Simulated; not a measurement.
**GdZnSi: single-point calculation**

System: GdZnSi (6 atoms in the cell).
Method: DFT PBEsol+U, scalar-relativistic, plane waves, PAW, Ueff = 6 eV on Gd f, spin-polarised.

The structure derives from a Materials Project entry. It belongs to a series of runs on one base structure; here: antiferromagnetic, doubled cell, propagation vector (0, 1/2, 0). Figures and captions count atoms from 1; the log counts them from 0 in places.

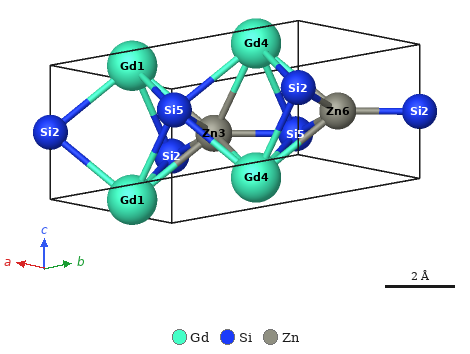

Figure 1. The input geometry (ball-and-stick view of the cell of the calculation, seen at an oblique angle; atoms are numbered from 1 in the order of the input). An atom can appear more than once, as a periodic image.

The input
```yaml
crystal:
  lattice:
    - [4.1086139334, 0.0, 0.0]
    - [-4.1086139334, 7.1163280813, 0.0]
    - [0.0, 0.0, 4.1127776717]
  atoms:
    - { symbol: Gd, position: [0.6666666667, 0.1666666667, 0.0], spin: 7.0 }
    - { symbol: Si, position: [0.0, 0.0, 0.5] }
    - { symbol: Zn, position: [0.3333333333, 0.3333333333, 0.5] }
    - { symbol: Gd, position: [0.6666666667, 0.6666666667, 0.0], spin: -7.0 }
    - { symbol: Si, position: [0.0, 0.5, 0.5] }
    - { symbol: Zn, position: [0.3333333333, 0.8333333333, 0.5] }
basis:
  ecutwfc: 420
  ecutrho_ratio: 4
kpoints:
  mp_grid: { grid: [8, 4, 8] }
hamiltonian:
  xc: pbesol
  hubbard: { sites: [{ species: Gd, l: f, u_eff: 6.0 }] }
scf:
  occupations: { method: gaussian, width: 0.05 }
  lower_state_search: "off"
output:
  forces: true
  stress: true
  eigenvalues: true
  populations: true
  hubbard: { sites: [{ species: Gd, l: f }] }
magnetization:
  spin_polarized: true
checkpoint:
  read: start.run
  write: ck
  compress: false
  write_wavefunctions: false
  write_every: 100000
```

Machine: 4 threads of Arm Neoverse V2, 24 GiB of memory available, shared host.

Command:
```bash
dft run input.yaml --threads 4 --pin off --max-ram 9216MiB --backend cpu --events-out ev --progress --plain --runs-dir out
```

Output
```
Gd: projections on atomic orbitals take those of the free atom [Kr 4d10] 4f7 5s2 5p6 5d1 6s2, of charge +0.00 (hamiltonian.pseudopotentials.projection_atoms); the dataset's partial waves leave at most 2.5e-4 of an orbital's norm unspanned inside its sphere
Si: projections on atomic orbitals take those of the free atom [Ne] 3s2 3p2, of charge +0.00 (hamiltonian.pseudopotentials.projection_atoms); the dataset's partial waves leave at most 6.1e-8 of an orbital's norm unspanned inside its sphere
Zn: projections on atomic orbitals take those of the free atom [Ar] 3d10 4s2, of charge +0.00 (hamiltonian.pseudopotentials.projection_atoms); the dataset's partial waves leave at most 6.8e-7 of an orbital's norm unspanned inside its sphere
Engine: dft, aarch64-unknown-linux-gnu
Pseudopotentials: kind: paw
Pseudopotential: Gd, paw, valence charge 18, recommended cutoff 420 eV (normal), Gd.paw
Pseudopotential: Si, paw, valence charge 4, recommended cutoff 420 eV (normal), Si.paw
Pseudopotential: Zn, paw, valence charge 12, recommended cutoff 420 eV (normal), Zn.paw
Functional definition: PBEsol
  exchange = pbesol_x
  correlation = pbesol_c
Crystal: 6 atoms, lattice volume = 120.250 Å³
Basis set: ecut = 420 eV, 2359 PW (Γ), exchange–correlation on 60×120×60 points (8 copies of the dense FFT grid, shifted against one another)
Bands: 50, of which v1, the nominal top of the filled ones, is band 34 counted from 1 (33 counted from 0)
Symmetry: 4 space group operations
Space group: Pmm2 (ITA 25), of the structure as read, at distance tolerance 4.9e-5 Å
Magnetic group: BNS 25.64 (UNI 162), of the structure as read, at distance tolerance 4.9e-5 Å
k-points: 65 of 256 (time reversal used)
Non-local potential: Gd, projectors of the file, l = 0: 3, l = 1: 2, l = 2: 2, l = 3: 3
Non-local potential: Si, projectors of the file, l = 0: 2, l = 1: 2, l = 2: 2
Non-local potential: Zn, projectors of the file, l = 0: 2, l = 1: 2, l = 2: 3, l = 3: 1
PAW form: soft (Blöchl's): semilocal exchange-correlation on the pseudo side does not see the compensation charge
PAW frozen core: Gd, regenerated for the run's functional, and the local potential with it (the file was generated under x = pbe(κ = 0.804, μ = 0.2195149727645171), c = pbe(β = 0.06672455060314922))
PAW frozen core: Si, regenerated for the run's functional, and the local potential with it (the file was generated under x = pbe(κ = 0.804, μ = 0.2195149727645171), c = pbe(β = 0.06672455060314922))
PAW frozen core: Zn, regenerated for the run's functional, and the local potential with it (the file was generated under x = pbe(κ = 0.804, μ = 0.2195149727645171), c = pbe(β = 0.06672455060314922))
PAW one-centre angular grid: Gd, 590 points (default); XC on 64 Gauss nodes
PAW one-centre angular grid: Si, 110 points (default); XC on 64 Gauss nodes
PAW one-centre angular grid: Zn, 590 points (default); XC on 64 Gauss nodes
Initial density: read from a saved state, or passed on in memory by an earlier SCF of this step, an earlier step, the calling program or the single point that the run made first
Stability of the state it starts from, as read at its close in the collinear treatment: not read negative (Ritz values of 1 − χ₀K, real part plus size of imaginary part, from 0.96 to 1.1, by its mixing steps under the symmetry group of the SCF that read it); its run was given moments
Starting moments: Σ|m| = 14 μB on 2 of 6 sites; this step starts from the density that it was given
Initial wavefunctions: pseudopotential atomic-orbital guess
Functional: x = pbesol(κ = 0.804, μ = 0.12345679012345678), c = pbesol(β = 0.046)
the translation (0, 0.5, 0) carries every atom to within crystal.symmetry.tolerance of an atom of its element with the starting moment reversed, but both spin channels are solved: the run starts from a saved state that isn't shown to keep it, or this solve from the single point that its walk made first
iter 1 solved again at ethr=2.48e-6 eV; its pass at ethr=3.10e-3 eV (dr2=1.69e-3 eV) is discarded
SCF iter   1: F=—  HF=-26264.519018 eV  |F-HF|=—  |Δ(HF+E_count)|=         —  Δρ=5.28e-4 (↑5.28e-4 ↓5.28e-4)  dr2=1.43e-3  dr2_m=6.24e-5  M=0.000 μB ∫|m|=14.633 μB  β_m=0.30  ethr=2.48e-6  ⟨swp⟩=3.2  Hψ=40667  notcnv=0  defer=2
preconditioner: auto → Kerker (q_TF=auto, 2.481 Å⁻¹)  [metal: Δε(μ)=0.027 eV  Ē_g=12.264 eV  σ=0.050 eV  W_gap=0.30  n_scr=36 (ndim 8)  ℏωp=27.1 eV  f_vac=0.000  D(μ)=1.35/eV (n_scr^D=2)]
spin=Collinear: Kerker preconditioning applied to the charge; magnetization (m = ρ↑ − ρ↓) channel mixes plain (no charge-response kernel on spin).
SCF iter   2: F=—  HF=-26264.518973 eV  |F-HF|=—  |Δ(HF+E_count)|=   4.55e-5  Δρ=4.13e-4 (↑4.13e-4 ↓4.13e-4)  dr2=9.29e-4  dr2_m=3.90e-5  M=0.000 μB ∫|m|=14.634 μB  β_m=0.64  ethr=2.10e-6  ⟨swp⟩=1.0  Hψ=6516  notcnv=0
SCF iter   3: F=—  HF=-26264.518950 eV  |F-HF|=—  |Δ(HF+E_count)|=   2.24e-5  Δρ=1.96e-4 (↑1.96e-4 ↓1.96e-4)  dr2=1.21e-4  dr2_m=6.26e-7  M=0.000 μB ∫|m|=14.640 μB  β_m=0.52  ethr=1.37e-6  ⟨swp⟩=2.1  Hψ=8949  notcnv=0
SCF iter   4: F=—  HF=-26264.518894 eV  |F-HF|=—  |Δ(HF+E_count)|=   5.60e-5  Δρ=5.58e-5 (↑5.58e-5 ↓5.58e-5)  dr2=1.54e-5  dr2_m=2.99e-7  M=0.000 μB ∫|m|=14.641 μB  β_m=0.76  ethr=1.78e-7  ⟨swp⟩=2.0  Hψ=9782  notcnv=0
SCF iter   5: F=—  HF=-26264.518896 eV  |F-HF|=—  |Δ(HF+E_count)|=   1.64e-6  Δρ=1.47e-5 (↑1.47e-5 ↓1.47e-5)  dr2=1.37e-6  dr2_m=2.41e-8  M=-0.000 μB ∫|m|=14.641 μB  β_m=0.88  ethr=2.26e-8  ⟨swp⟩=2.0  Hψ=7282  notcnv=0
SCF iter   6: F=—  HF=-26264.518896 eV  |F-HF|=—  |Δ(HF+E_count)|=   2.27e-7  Δρ=5.36e-6 (↑5.36e-6 ↓5.27e-6)  dr2=1.07e-7  dr2_m=7.02e-9  M=0.000 μB ∫|m|=14.641 μB  β_m=0.81  ethr=2.01e-9  ⟨swp⟩=2.0  Hψ=10444  notcnv=0
SCF iter   7: F=-26264.518896 eV  HF=-26264.518896 eV  |F-HF|=2.18e-8  |Δ(HF+E_count)|=   3.20e-8  Δρ=2.78e-6 (↑2.78e-6 ↓2.76e-6)  dr2=2.93e-8  dr2_m=1.67e-9  M=-0.000 μB ∫|m|=14.641 μB  ethr=1.47e-10  ⟨swp⟩=6.7  Hψ=27598  notcnv=0
SCF 1 converged in 7 iterations: F = -26264.518896 eV  dr2 = 2.93e-8
  greatest PAW one-centre occupation: 0.998 electrons in one spin orbital (limit 2), on the Gd atom at site 3 (counted from 0), in its partial waves of l = 0
```

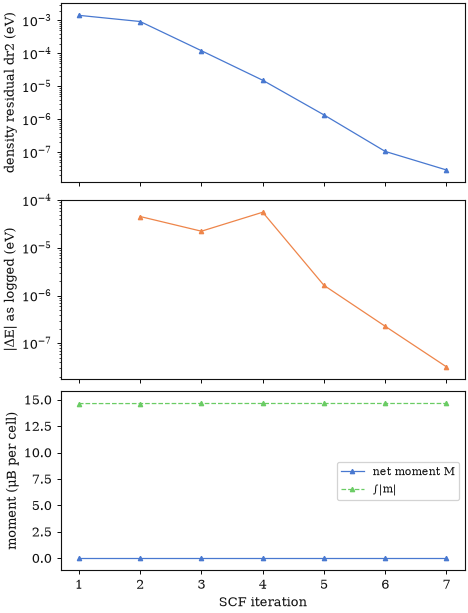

Figure 2. Convergence of the self-consistent field: density residual dr2, size of the energy change and magnetic moment against the SCF iteration. The residual falls at every step. The net moment stays at 0.0 μB per cell.

```
WARN: this result may not be the lowest state: it starts from a saved state, and a run that led to that state saw a lower one. See that run's warnings
SCF converged after 7 iterations
Magnetization: -0.0000 μB (34.0000 up, 34.0000 down)
Absolute magnetization: 14.6463 μB (∫|ρ↑−ρ↓|, with the PAW one-centre terms)
Spin contamination: 7.1042 ħ² per cell (⟨S²⟩ above its minimum at these occupations)
Per-site moments (μB) at R_I (Å): [(7.122447469717692, 1.2949897218801893), (-0.008712634124660347, 0.9784951110809004), (0.0012039655859877134, 0.9784951110809004), (-7.122447618711063, 1.2949897218801893), (0.008712628077431176, 0.9784951110809004), (-0.0012039600536640361, 0.9784951110809004)]
Free energy (F): -26264.518896 eV
Harris-Foulkes:  -26264.518896 eV  (|F-HF|=2.18e-8)
Internal energy: -26264.517249 eV  (E = F + TS)
E sigma→0 (E₀):  -26264.518072 eV
Entropy (-TS):   -0.001647 eV (-0.274 meV/atom)
Fermi energy:    11.595294 eV
--- Per-component energies (eV) ---
  E_band       = 31.907828
  E_kinetic    = 1154.997701
  E_local      = -7657.062956  (includes V_loc(G=0)·N_el)
  E_nonlocal   = 1842.183753
  E_hartree    = 3212.655256
  E_xc         = -851.144501
  E_vxc        = -712.591525  (∫ρ·V_xc dr)
  E_hubbard    = 0.115696  (on-site DFT+U / exact-exchange correction)
  E_vhub       = -41.841653  (the Hubbard potential's part of the band-sum identity)
  E_paw        = -17255.049708  (= ΣΔE_a)
  E_vpaw       = -979.086055  (= ΣTr[D̂ρ^β])
  E_aug_tail   = -0.000734  (compensation charges beyond the density's cutoff)
  E_ewald      = -6714.191928
  E_core_change = 2.980173  (= ΣΔE_core)
  E_smearing   = -0.001647  (= −TS)
  E_closure    = -0.000000  (closes the sum)
  Σ components = -26264.518896   (vs F -26264.518896, Δ=0.00e0)
--- Forces (eV/Å), atoms counted from 1 ---
  atom   1  Gd     0.00000000     0.00882604     0.00000000
  atom   2  Si    -0.00000000    -0.01432495     0.00000000
  atom   3  Zn     0.00000000     0.00548758     0.00000000
  atom   4  Gd     0.00000000     0.00882614     0.00000000
  atom   5  Si    -0.00000000    -0.01432411     0.00000000
  atom   6  Zn     0.00000000     0.00548737     0.00000000
  max |Σ_I F_I| component: 2.19e-5 eV/Å
--- Stress (GPa, compression-positive) ---
       -2.485565      -0.000000       0.000000
       -0.000000      -2.326276       0.000000
        0.000000       0.000000      -2.746090
  P = ⅓ Tr σ = -2.5193 GPa (-25.193 kbar)
--- Band table (eV; the first three rows and the last of 130) ---
  k-point 0 ↑: bands = ["-33.5971", "-30.4835", "-10.9617", "-10.9568", "-10.8906", "-8.6747", "-8.6738", "-8.5881", "1.5771", "3.1038", "3.6050", "3.6202", "3.6253", "3.6330", "3.6499", "3.6579", "3.6711", "4.0076", "4.0082", "4.1487", "4.2400", "4.2618", "4.2748", "4.3237", "4.3242", "4.3253", "4.8189", "5.7509", "10.2891", "10.5794", "10.5827", "10.6669", "10.8128", "11.2302", "11.2588", "13.2730", "14.0918", "14.3510", "14.5417", "14.6452", "14.8441", "14.9025", "14.9614", "14.9861", "15.0671", "15.1570", "15.4832", "15.5042", "15.5974", "15.8362"]
  k-point 1 ↑: bands = ["-33.5965", "-30.4827", "-10.9814", "-10.9540", "-10.8888", "-8.7026", "-8.6697", "-8.5856", "1.7049", "3.0974", "3.6106", "3.6171", "3.6346", "3.6349", "3.6461", "3.6610", "3.6718", "3.9989", "3.9992", "4.1489", "4.2357", "4.2531", "4.2788", "4.3183", "4.3201", "4.3531", "4.8686", "5.8327", "9.9465", "10.0890", "10.4283", "10.7526", "10.7926", "11.0185", "12.2312", "13.4542", "13.6343", "13.7589", "13.8790", "14.6645", "14.8324", "14.8399", "14.9372", "14.9716", "15.0106", "15.0522", "15.1082", "15.5365", "15.9726", "16.2865"]
  k-point 2 ↑: bands = ["-33.5952", "-30.4808", "-11.0283", "-10.9472", "-10.8844", "-8.7687", "-8.6597", "-8.5794", "2.0359", "3.0796", "3.6225", "3.6225", "3.6367", "3.6422", "3.6461", "3.6655", "3.6726", "3.9784", "3.9787", "4.1497", "4.2116", "4.2561", "4.2889", "4.3042", "4.3060", "4.4455", "4.9329", "6.1248", "8.6190", "9.6836", "10.1913", "11.0203", "11.1558", "11.2591", "12.8619", "13.0273", "13.0538", "13.1679", "13.8729", "14.6333", "14.7091", "14.8803", "14.8839", "14.9348", "14.9951", "15.1410", "15.2715", "15.4063", "15.5439", "16.0866"]
  k-point 64 ↓: bands = ["-33.5898", "-30.4734", "-11.0711", "-10.9866", "-10.9241", "-8.8246", "-8.7167", "-8.6348", "3.0898", "3.1075", "3.6377", "3.6464", "3.6509", "3.6542", "3.6719", "3.6859", "3.6937", "4.0981", "4.1030", "4.2142", "4.2222", "4.2266", "4.2276", "4.2810", "4.2853", "4.9640", "4.9678", "6.7359", "6.8542", "9.0711", "9.1857", "9.4391", "9.4752", "10.8049", "10.9569", "14.3261", "14.6722", "14.7541", "14.8663", "14.8797", "14.9072", "14.9420", "15.1354", "15.2934", "15.3966", "15.6157", "15.6290", "15.8636", "16.3566", "16.8901"]
Occupation matrices written to [file]
--- Löwdin populations: 6 sites ---
  site symbol       q [e]    m [muB]
     0     Gd     18.0482     7.3016
     1     Si      4.9307    -0.0196
     2     Zn     10.6895    -0.0012
     3     Gd     18.0482    -7.3016
     4     Si      4.9307     0.0196
     5     Zn     10.6895     0.0012
  spilling = 0.009752 (of n_electrons = 68.000000)
--- Occupation matrices: 2 shells (run DFT+U table (all-electron-ortho-atomic); ε = 1.92e-4) ---
  Gd0 f_4F: site group D3h (-6m2); on the run's cell C2v (mm2)
  Gd0 f_4F up     Tr n = 6.9964  λ = 0.999 0.999 0.999 1.000 1.000 1.000 1.000  [7× z3 0.14 E''(0.29)/A1(0.29)]
  Gd0 f_4F dn     Tr n = 0.0157  λ = 0.001 0.002 0.002 0.002 0.002 0.003 0.003  [x(x2-3y2) 1.00 A2'(1.00)/B1(1.00) | y(3x2-y2) 0.98 A1'(0.98)/A1(1.00) | 3× z3 0.33 E'(0.66)/A1(0.33) | 2× xyz 0.50 E''(1.00)/A2(0.50)]
  Gd3 f_4F: site group D3h (-6m2); on the run's cell C2v (mm2)
  Gd3 f_4F up     Tr n = 0.0157  λ = 0.001 0.002 0.002 0.002 0.002 0.003 0.003  [x(x2-3y2) 1.00 A2'(1.00)/B1(1.00) | y(3x2-y2) 0.98 A1'(0.98)/A1(1.00) | 3× z3 0.33 E'(0.66)/A1(0.33) | 2× xyz 0.50 E''(1.00)/A2(0.50)]
  Gd3 f_4F dn     Tr n = 6.9964  λ = 0.999 0.999 0.999 1.000 1.000 1.000 1.000  [7× z3 0.14 E''(0.29)/A1(0.29)]
  Tr n, λ and their labels are of the run-group-symmetrised matrices; stabiliser: 8 of 16 elements of G0×{1,Θ} (closed), max defect 1.2e-8 at τ = 4.1e-5
```

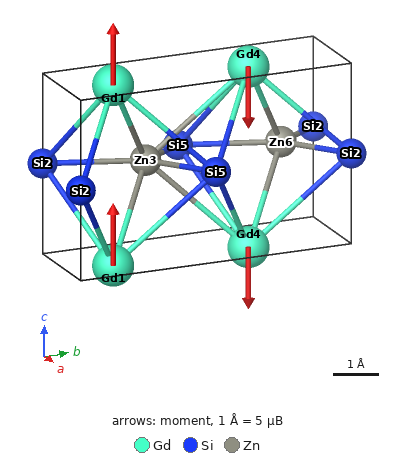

Figure 3. Magnetic moments of the sites as red arrows (ball-and-stick view of the cell of the calculation, seen slightly off an axis; atoms are numbered from 1 in the order of the input); small moments hardly show. The run is collinear, so the axis drawn is arbitrary. Site moments: Gd4 (−7.12 μB); Gd1 (7.12 μB). They are counted near the atoms and needn't add up to the moment of the cell.

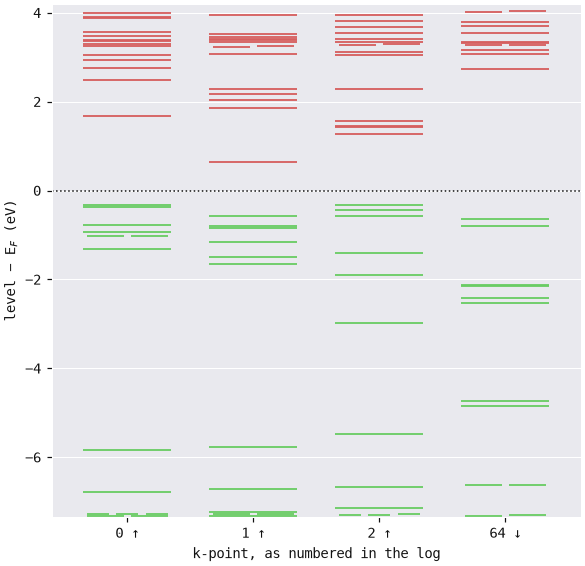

Figure 4. Kohn–Sham levels near the Fermi level (dotted) at the few k-points that the log prints; levels within 0.02 eV of each other stand side by side. The system is metallic on the full mesh.

Key numbers

- outcome: converged
- space group (tolerance 0.01 Å): P-6m2 (187)
- electrons treated: 68
- free energy: −26264.5189 eV
- Fermi energy: 11.595 eV
- gap on the k-point mesh: none (metallic)
- net moment of the cell: 0.00 μB
- integrated absolute moment: 14.65 μB
- pressure: −2.52 GPa
- largest force (length of the vector): 0.014 eV/Å
- wall time: 26 s (CPU time 97 s)
- peak memory: 1 GiB

Notes

DFT+U on an f shell has many self-consistent states, and spin–orbit coupling is left out here.
